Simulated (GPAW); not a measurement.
# The Cu K absorption edge of CuPd beside the emission into the same level

CuPd (space group Pm3̄m, No. 221), with a = 2.988 Å. The nearest neighbours of the Cu atom in question are eight Pd at 2.59 Å and six Cu at 2.99 Å. The Cu K edge was computed with LDA in GPAW, from dipole transitions into the empty bands. The core level stays filled, so the final states are those of the ground state. Each line is drawn as a Gaussian of 1.55 eV full width that widens to 3.5 eV at 25 eV.

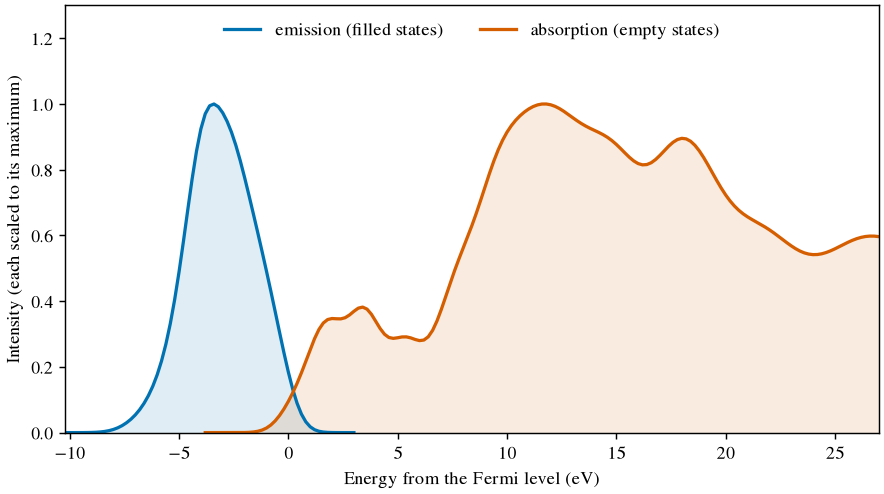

The emission is strongest 3.4 eV below the Fermi level, the absorption 11.7 eV above it. There is no gap on the mesh used, so the filled and empty parts meet. Both parts show the p character at the Cu atom: emission that of the filled bands, absorption that of the empty ones. Such bands belong to the neighbours as well. The missing core hole would change the absorption, in the first few eV most of all.

Wall times of the underlying runs (GPAW, LDA, CuPd, 2 atoms, cutoff 430 eV), all on 4 MPI ranks of Arm Neoverse V2, shared host:

| run | k-mesh | spectrum's k-mesh | empty bands | wall time |
| --- | --- | --- | --- | --- |
| SCF | 8×8×8 | – | – | 5.3 s |
| core-level spectrum | 11×11×11 | 9×9×9 | 24 | 9.5 s |
